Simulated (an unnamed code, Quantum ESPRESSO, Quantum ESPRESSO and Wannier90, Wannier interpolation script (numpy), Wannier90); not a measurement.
**ZnAg: spin Hall conductivity from Wannier functions**

Wanted: a Wannier model of ZnAg with spin–orbit coupling and its spin Hall conductivity.

Method: PBE, plane waves, spinors with spin–orbit coupling; Wannier interpolation, in Quantum ESPRESSO and Wannier90.

### 1. The structure

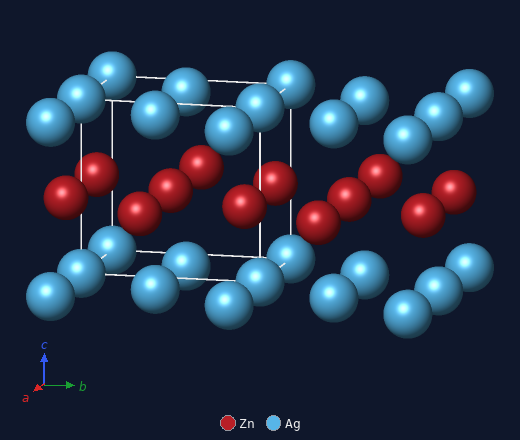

The cell as given, slightly off an axis (zinc red, silver blue). 2×2×1 cells are drawn. This picture shows the conventional cell, with its axes. Some periodic images of atoms are drawn too.

Coordinates:

```cif
data_structure
_symmetry_space_group_name_H-M 'P 1'
_symmetry_Int_Tables_number 1
_cell_length_a 2.7737
_cell_length_b 2.7737
_cell_length_c 4.4292
_cell_angle_alpha 90.000
_cell_angle_beta 90.000
_cell_angle_gamma 112.011
_cell_volume 31.59
loop_
_atom_site_label
_atom_site_type_symbol
_atom_site_fract_x
_atom_site_fract_y
_atom_site_fract_z
_atom_site_occupancy
Zn1 Zn 0.50000 0.50000 0.50000 1
Ag2 Ag 0.00000 0.00000 0.00000 1
```

The cell is taken from the Materials Project. The cell comes from a database of computed structures and need not be a phase that has been made.

### 2. Self-consistent run

A spin Hall current needs spin–orbit coupling here, so the states are spinors from the start. The run fixes the density and the energy scale for the windows of the Wannier step.

File scf.in:

```
&control
  calculation = 'scf', prefix = 'w', outdir = './tmp', pseudo_dir = './pseudo'
/
&system
  ibrav = 0, nat = 2, ntyp = 2
  ecutwfc = 85
  occupations = 'smearing', smearing = 'fd', degauss = 0.003675
  nbnd = 55
  noncolin = .true., lspinorb = .true.
/
&electrons
  conv_thr = 1e-09, mixing_beta = 0.2, mixing_mode = 'plain', electron_maxstep = 100
/
CELL_PARAMETERS angstrom
 1.55083222 -2.29968166 0.00000000
 1.55083222 2.29968166 0.00000000
 0.00000000 0.00000000 4.42916164
ATOMIC_SPECIES
 Zn 1.0 Zn.upf
 Ag 1.0 Ag.upf
ATOMIC_POSITIONS crystal
 Zn 0.50000000 0.50000000 0.50000000
 Ag 0.00000000 0.00000000 0.00000000
K_POINTS automatic
 8 8 5 0 0 0
```

On the command line:

```
OMP_NUM_THREADS=1 mpirun -n 4 pw.x -nk 4 -in scf.in > scf.out
```

The program printed:

```text
[excerpt: banner, timings and solver notes left out]
Program PWSCF v.7.5 starts
     bravais-lattice index     =            0
     lattice parameter (alat)  =       5.2416  a.u.
     unit-cell volume          =     213.1968 (a.u.)^3
     number of atoms/cell      =            2
     number of atomic types    =            2
     number of electrons       =        39.00
     number of Kohn-Sham states=           55
     kinetic-energy cutoff     =      85.0000  Ry
     charge density cutoff     =     340.0000  Ry
     scf convergence threshold =      1.0E-09
     mixing beta               =       0.2000
     number of iterations used =            8  plain     mixing
     Exchange-correlation= PBE
                           (   1   4   3   4   0   0   0)
     Non magnetic calculation with spin-orbit
     celldm(1)=   5.241603  celldm(2)=   0.000000  celldm(3)=   0.000000
     celldm(4)=   0.000000  celldm(5)=   0.000000  celldm(6)=   0.000000
     crystal axes: (cart. coord. in units of alat)
               a(1) = (   0.559113  -0.829091   0.000000 )
               a(2) = (   0.559113   0.829091   0.000000 )
               a(3) = (   0.000000   0.000000   1.596821 )
     reciprocal axes: (cart. coord. in units 2 pi/alat)
               b(1) = (  0.894274 -0.603070  0.000000 )
               b(2) = (  0.894274  0.603070 -0.000000 )
               b(3) = ( -0.000000  0.000000  0.626244 )
     PseudoPot. # 1 for Zn read from file:
     ./pseudo/Zn.upf
     Pseudo is Norm-conserving + core correction, Zval = 20.0
     Generated using ONCVPSP code by D. R. Hamann
     PseudoPot. # 2 for Ag read from file:
     ./pseudo/Ag.upf
     Pseudo is Norm-conserving + core correction, Zval = 19.0
     Generated using ONCVPSP code by D. R. Hamann
     atomic species   valence    mass     pseudopotential
     Zn               20.00     1.00000     Zn( 1.00)
     Ag               19.00     1.00000     Ag( 1.00)
      8 Sym. Ops., with inversion, found
   Cartesian axes
     site n.     atom                  positions (alat units)
         1        Zn     tau(   1) = (   0.5591130   0.0000000   0.7984106  )
         2        Ag     tau(   2) = (   0.0000000   0.0000000   0.0000000  )
     number of k points=    63  Fermi-Dirac smearing, width (Ry)=  0.0037
                       cart. coord. in units 2pi/alat
        k(    1) = (   0.0000000   0.0000000   0.0000000), wk =   0.0031250
        k(    2) = (   0.0000000   0.0000000   0.1252488), wk =   0.0062500
[... cut ...]
   -62.6707 -62.6707 -42.6833 -42.6833 -37.6190 -37.6190 -37.5690 -37.5690
     8.8034   8.8034   8.9422   8.9422   9.1362   9.1362   9.3175   9.3175
    10.0673  10.0673  10.8143  10.8143  11.5277  11.5277  12.2112  12.2112
    12.4960  12.4960  13.7599  13.7599  14.8779  14.8779  17.8888  17.8888
    21.7262  21.7262  22.4483  22.4483  22.7526  22.7526  27.3671  27.3671
    27.7800  27.7800  28.0148  28.0148  30.8550  30.8550  31.2151
          k =-0.8943 0.0000 0.1252 (  2828 PWs)   bands (ev):
  -109.5145-109.5145 -75.6332 -75.6332 -65.7456 -65.7456 -62.6887 -62.6887
   -62.6707 -62.6707 -42.6834 -42.6834 -37.6190 -37.6190 -37.5691 -37.5691
     8.8702   8.8702   9.0122   9.0122   9.2636   9.2636   9.4107   9.4107
    10.0705  10.0705  10.6760  10.6760  11.1865  11.1865  12.1042  12.1042
    12.4435  12.4435  13.7561  13.7561  15.5895  15.5895  17.6509  17.6509
    21.1196  21.1196  21.3511  21.3511  23.2209  23.2209  27.5629  27.5629
    29.0309  29.0309  29.1938  29.1938  29.5875  29.5875  31.2460
          k =-0.8943 0.0000 0.2505 (  2814 PWs)   bands (ev):
  -109.5145-109.5145 -75.6332 -75.6332 -65.7456 -65.7456 -62.6887 -62.6887
   -62.6707 -62.6707 -42.6834 -42.6834 -37.6190 -37.6190 -37.5692 -37.5692
     8.9729   8.9729   9.1543   9.1543   9.4966   9.4966   9.6784   9.6784
    10.0784  10.0784  10.3410  10.3410  10.7011  10.7011  11.8646  11.8646
    12.4363  12.4363  13.7529  13.7529  17.1588  17.1588  17.2112  17.2112
    19.2676  19.2676  20.5898  20.5898  24.5270  24.5270  27.1641  27.1641
    27.3844  27.3844  30.7882  30.7882  31.8774  31.8774  33.1737
     the Fermi energy is    17.0646 ev
!    total energy              =    -728.04178706 Ry
     estimated scf accuracy    <          8.8E-10 Ry
     smearing contrib. (-TS)   =      -0.00018897 Ry
     internal energy E=F+TS    =    -728.04159809 Ry
     The total energy is F=E-TS. E is the sum of the following terms:
     one-electron contribution =    -382.23587481 Ry
     hartree contribution      =     208.78822997 Ry
     xc contribution           =     -91.26160330 Ry
     ewald contribution        =    -463.33234995 Ry
     convergence has been achieved in  11 iterations
     XML data file, charge density, pseudopotentials, collected wavefunctions
     Called by init_run:
     Called by electrons:
     Called by c_bands:
     Called by *egterg:
     Called by h_psi:
                                        0.00s GPU  (     652 calls)
     General routines
     Parallel routines
=------------------------------------------------------------------------------=
   JOB DONE.
=------------------------------------------------------------------------------=
=------------------------------------------------------------------------------=
   JOB DONE.
=------------------------------------------------------------------------------=
```

Run time: 2.2 min. Hardware: 4 MPI ranks of Intel Xeon Platinum 8488C (Sapphire Rapids), shared host.

Numbers from this step:

```yaml
fermi_energy: 17.06 eV
```

The run, held to time reversal, converged; its Fermi energy lies at 17.06 eV on this program's zero.

### 3. States along a path

A path that lies mostly off the mesh serves as the test of the interpolation.

File bands.in:

```
&control
  calculation = 'bands', prefix = 'w', outdir = './tmp', pseudo_dir = './pseudo', verbosity = 'low'
/
&system
  ibrav = 0, nat = 2, ntyp = 2
  ecutwfc = 85
  occupations = 'smearing', smearing = 'fd', degauss = 0.003675
  nbnd = 55
  noncolin = .true., lspinorb = .true.
/
&electrons
  conv_thr = 1e-09, mixing_beta = 0.2, mixing_mode = 'plain', electron_maxstep = 100, diago_full_acc = .true.
/
CELL_PARAMETERS angstrom
 1.55083222 -2.29968166 0.00000000
 1.55083222 2.29968166 0.00000000
 0.00000000 0.00000000 4.42916164
ATOMIC_SPECIES
 Zn 1.0 Zn.upf
 Ag 1.0 Ag.upf
ATOMIC_POSITIONS crystal
 Zn 0.50000000 0.50000000 0.50000000
 Ag 0.00000000 0.00000000 0.00000000
K_POINTS crystal_b
6
 0.00000000 0.00000000 0.00000000 10
 -0.50000000 0.50000000 0.00000000 10
 -0.36369312 0.63630688 0.00000000 10
 0.36369312 0.36369312 0.00000000 10
 0.00000000 0.00000000 0.00000000 10
 0.00000000 0.00000000 0.50000000 10
```

On the command line:

```
OMP_NUM_THREADS=1 mpirun -n 4 pw.x -nk 4 -in bands.in > bands.out
```

The program printed:

```text
[excerpt: banner, timings and solver notes left out]
[banner, memory and clock lines left out]
     bravais-lattice index     =            0
     lattice parameter (alat)  =       5.2416  a.u.
     unit-cell volume          =     213.1968 (a.u.)^3
     number of atoms/cell      =            2
     number of atomic types    =            2
     number of electrons       =        39.00
     number of Kohn-Sham states=           55
     kinetic-energy cutoff     =      85.0000  Ry
     charge density cutoff     =     340.0000  Ry
     Exchange-correlation= PBE
[...]
-109.5164-109.5164 -75.6539 -75.6539 -65.7404 -65.7404 -62.6772 -62.6772
   -62.6694 -62.6694 -42.6247 -42.6247 -37.5593 -37.5593 -37.4643 -37.4643
     8.5927   8.5927   9.1835   9.1835   9.5867   9.5867   9.6790   9.6790
     9.6826   9.6826   9.8759   9.8759   9.9102   9.9102  11.0323  11.0323
    11.5262  11.5262  12.3583  12.3583  12.5699  12.5699  12.9373  12.9373
    26.6700  26.6700  28.0488  28.0488  31.4429  31.4429  31.8838  31.8838
    32.4280  32.4280  33.1153  33.1153  34.5756  34.5756  35.0289
     XML data file, pseudopotentials, collected wavefunctions
                                        0.00s GPU  (     489 calls)
                                        0.00s GPU  (     489 calls)
```

Wall time 57 s (4 MPI ranks).

### 4. Non-self-consistent run

This interface needs every point of a uniform mesh, without symmetry, and many empty states for the outer window.

File nscf.in:

```
&control
  calculation = 'nscf', prefix = 'w', outdir = './tmp', pseudo_dir = './pseudo', verbosity = 'low'
/
&system
  ibrav = 0, nat = 2, ntyp = 2
  ecutwfc = 85
  occupations = 'smearing', smearing = 'fd', degauss = 0.003675
  nbnd = 90
  noncolin = .true., lspinorb = .true.
  nosym = .true., noinv = .true.
/
&electrons
  conv_thr = 1e-09, mixing_beta = 0.2, mixing_mode = 'plain', electron_maxstep = 100, diago_full_acc = .true.
/
CELL_PARAMETERS angstrom
 1.55083222 -2.29968166 0.00000000
 1.55083222 2.29968166 0.00000000
 0.00000000 0.00000000 4.42916164
ATOMIC_SPECIES
 Zn 1.0 Zn.upf
 Ag 1.0 Ag.upf
ATOMIC_POSITIONS crystal
 Zn 0.50000000 0.50000000 0.50000000
 Ag 0.00000000 0.00000000 0.00000000
K_POINTS crystal
75
 0.0000000000 0.0000000000 0.0000000000 0.01333333
 0.0000000000 0.0000000000 0.3333333333 0.01333333
 0.0000000000 0.0000000000 0.6666666667 0.01333333
 ... (the rest of the uniform mesh)
```

On the command line:

```
OMP_NUM_THREADS=1 mpirun -n 4 pw.x -nk 4 -in nscf.in > nscf.out
```

The program printed:

```text
[excerpt: banner, timings and solver notes left out]
[banner, memory and clock lines left out]
     bravais-lattice index     =            0
     lattice parameter (alat)  =       5.2416  a.u.
     unit-cell volume          =     213.1968 (a.u.)^3
     number of atoms/cell      =            2
     number of atomic types    =            2
     number of electrons       =        39.00
     number of Kohn-Sham states=           90
     kinetic-energy cutoff     =      85.0000  Ry
     charge density cutoff     =     340.0000  Ry
[...]
39.7768  39.7768  40.9345  40.9345  41.3507  41.3507  43.6739  43.6739
    43.9237  43.9237  45.5268  45.5268  46.4399  46.4399  46.6713  46.6713
    48.5351  48.5351  49.0504  49.0504  51.6752  51.6752  52.6055  52.6055
    54.2529  54.2529  54.4454  54.4454  55.4516  55.4516  56.8347  56.8347
    58.8374  58.8374
     the Fermi energy is    16.9758 ev
     (compare with:    17.0646 eV, computed in scf)
     XML data file, pseudopotentials, collected wavefunctions
                                        0.00s GPU  (     697 calls)
                                        0.00s GPU  (     697 calls)
```

Run time: 2.2 min. Hardware: 4 MPI ranks.

### 5. Overlaps, projections and spin matrices

Overlaps between neighbouring points give spreads and the position operator; the spin matrices serve the spin current.

File pw2wan.in:

```
&inputpp
  outdir = './tmp', prefix = 'w', seedname = 'w'
  write_mmn = .true., write_amn = .true., write_spn = .true., spn_formatted = .true.
/
```

On the command line:

```
OMP_NUM_THREADS=1 mpirun -n 4 pw2wannier90.x -in pw2wan.in > pw2wannier90.out
```

The program printed:

```text
[excerpt: banner, timings and solver notes left out]
[banner, memory and clock lines left out]
     Reading nscf_save data
     ./tmp/w.save/
     IMPORTANT: XC functional enforced from input :
     Exchange-correlation= PBE
                           (   1   4   3   4   0   0   0)
     Any further DFT definition will be discarded
     Please, verify this is what you really want
     Reading collected, re-writing distributed wavefunctions
      Spin CASE ( non-collinear )
  Wannier mode is: standalone
  -----------------
  *** Reading nnkp
  -----------------
[...]
0.559113    0.000000    0.798411  1  1  1    1.000000
[... cut ...]
  *** Compute  A projections
  Number of local k points =       75
  AMN calculated
  ---------------
  *** Compute  M
  ---------------
  Number of local k points =       75
  MMN calculated
  ------------------
  *** Compute  Spin
  ------------------
  Number of local k points =       75
  SPIN calculated
  *** Orbital terms are not computed
  *** SHC terms are not computed
  ----------------
  *** Write bands
  ----------------
  *** Plot info is not printed
  *** Parity info is not printed
  ------------
  *** Stop pp
  ------------
     Internal routines:
     Internal routines:
```

It took 37 s on 4 MPI ranks.

### 6. Wannier90

The subspace is chosen for smoothness across the zone with the frozen states kept; with no localisation steps the functions are the projections of the trial orbitals on that subspace.

File w.win:

```
num_wann = 36
num_bands = 74
exclude_bands = 1-16
dis_win_max = 55.4
dis_froz_max = 20.06
dis_num_iter = 100
dis_conv_tol = 1e-7
dis_mix_ratio = 0.8
num_iter = 0
conv_tol = 1e-6
conv_window = 4
num_print_cycles = 50
guiding_centres = true
spinors = true
spn_formatted = true
write_u_matrices = true
begin projections
f=0.500000,0.500000,0.500000:s;p;d
f=0.000000,0.000000,0.000000:s;p;d
end projections
begin unit_cell_cart
ang
 1.55083222 -2.29968166 0.00000000
 1.55083222 2.29968166 0.00000000
 0.00000000 0.00000000 4.42916164
end unit_cell_cart
begin atoms_frac
Zn 0.50000000 0.50000000 0.50000000
Ag 0.00000000 0.00000000 0.00000000
end atoms_frac
mp_grid = 5 5 3
begin kpoints
 0.0000000000 0.0000000000 0.0000000000
 0.0000000000 0.0000000000 0.3333333333
 0.0000000000 0.0000000000 0.6666666667
 ... (the rest of the uniform mesh)
end kpoints
```

On the command line:

```
OMP_NUM_THREADS=1 mpirun -n 4 wannier90.x w > wannier90.out
```

The program printed:

```text
[excerpt: banners, tables of k-points and intermediate centres left out]
                                    SYSTEM
                                    ------
                              Lattice Vectors (Ang)
                    a_1     1.550832  -2.299682   0.000000
                    a_2     1.550832   2.299682   0.000000
                    a_3     0.000000   0.000000   4.429162
                   Unit Cell Volume:      31.59250  (Ang^3)
                        Reciprocal-Space Vectors (Ang^-1)
                    b_1     2.025746  -1.366099   0.000000
                    b_2     2.025746   1.366099  -0.000000
                    b_3    -0.000000   0.000000   1.418595
 *----------------------------------------------------------------------------*
 |   Site       Fractional Coordinate          Cartesian Coordinate (Ang)     |
 +----------------------------------------------------------------------------+
 | zn   1   0.50000   0.50000   0.50000   |    1.55083   0.00000   2.21458    |
 | ag   1   0.00000   0.00000   0.00000   |    0.00000   0.00000   0.00000    |
 *----------------------------------------------------------------------------*
                                ------------
                                K-POINT GRID
                                ------------
             Grid size =  5 x  5 x  3      Total points =   75
 *---------------------------------- MAIN ------------------------------------*
 |  Number of Wannier Functions               :                36             |
 |  Number of Objective Wannier Functions     :                36             |
 |  Number of input Bloch states              :                74             |
[... cut ...]
  WF centre and spread    4  (  1.550832, -0.000000,  2.214581 )     1.51360133
  WF centre and spread    5  (  1.550832, -0.000000,  2.214581 )     1.62299114
  WF centre and spread    6  (  1.550832,  0.000000,  2.214581 )     1.62299114
  WF centre and spread    7  (  1.550832, -0.000000,  2.214581 )     1.57044093
  WF centre and spread    8  (  1.550832,  0.000000,  2.214581 )     1.57044093
  WF centre and spread    9  (  1.550832, -0.000000,  2.214581 )     0.46174211
  WF centre and spread   10  (  1.550832,  0.000000,  2.214581 )     0.46174211
  WF centre and spread   11  (  1.550832,  0.000000,  2.214581 )     0.49692104
  WF centre and spread   12  (  1.550832, -0.000000,  2.214581 )     0.49692104
  WF centre and spread   13  (  1.550832,  0.000000,  2.214581 )     0.43448267
  WF centre and spread   14  (  1.550832, -0.000000,  2.214581 )     0.43448267
  WF centre and spread   15  (  1.550832, -0.000000,  2.214581 )     0.45148639
  WF centre and spread   16  (  1.550832, -0.000000,  2.214581 )     0.45148639
  WF centre and spread   17  (  1.550832, -0.000000,  2.214581 )     0.45098880
  WF centre and spread   18  (  1.550832,  0.000000,  2.214581 )     0.45098880
  WF centre and spread   19  ( -0.000000, -0.000000,  0.000000 )     2.00039803
  WF centre and spread   20  (  0.000000,  0.000000,  0.000000 )     2.00039803
  WF centre and spread   21  (  0.000000,  0.000000,  0.000000 )     2.01450340
  WF centre and spread   22  ( -0.000000, -0.000000, -0.000000 )     2.01450340
  WF centre and spread   23  (  0.000000, -0.000000,  0.000000 )     1.96878663
  WF centre and spread   24  (  0.000000, -0.000000, -0.000000 )     1.96878663
  WF centre and spread   25  ( -0.000000, -0.000000,  0.000000 )     1.95372741
  WF centre and spread   26  ( -0.000000,  0.000000,  0.000000 )     1.95372741
  WF centre and spread   27  (  0.000000, -0.000000, -0.000000 )     0.65312708
  WF centre and spread   28  ( -0.000000,  0.000000, -0.000000 )     0.65312708
  WF centre and spread   29  (  0.000000, -0.000000,  0.000000 )     0.65550598
  WF centre and spread   30  (  0.000000,  0.000000, -0.000000 )     0.65550598
  WF centre and spread   31  (  0.000000,  0.000000,  0.000000 )     0.67775747
  WF centre and spread   32  (  0.000000, -0.000000,  0.000000 )     0.67775747
  WF centre and spread   33  (  0.000000, -0.000000,  0.000000 )     0.65927204
  WF centre and spread   34  ( -0.000000,  0.000000, -0.000000 )     0.65927204
  WF centre and spread   35  ( -0.000000, -0.000000, -0.000000 )     0.64836853
  WF centre and spread   36  ( -0.000000, -0.000000, -0.000000 )     0.64836853
  Sum of centres and spreads ( 27.914980,  0.000000, 39.862455 )    39.92055611
         Spreads (Ang^2)       Omega I      =    22.186808974
        ================       Omega D      =     0.000077648
                               Omega OD     =    17.733669506
    Final Spread (Ang^2)       Omega Total  =    39.920556128
 Writing checkpoint file w.chk... done
 *---------------------------------------------------------------------------*
 |                               PLOTTING                                    |
 *---------------------------------------------------------------------------*
 *===========================================================================*
 *===========================================================================*
 All done: wannier90 exiting
```

Read from the output:

```yaml
gauge_invariant_spread: 22.19 Å²
diagonal_spread: 7.76e-5 Å²
off_diagonal_spread: 17.73 Å²
total_spread: 39.92 Å²
```

(Part 1 of 2 ends here.)

[Logs and program files are shortened in this print: banners, set-up blocks, solver, clock and traceback lines can be left out without a mark of their own.]

[Logs are printed without paths, hosts, clocks, repeated set-up lines and the standing remarks that a program may print on its own settings, such as how far it seeks lower states.]

[Hosts, paths, dates, database ids (printed as entryN), source tags and the programs' standing remarks are cut or masked in the printed files.]

[Where a cell is said to come from a database of computed structures, the database is the Materials Project.]

[Lattice constants of own cells that a recipe calls measured were typed without a cited source.]
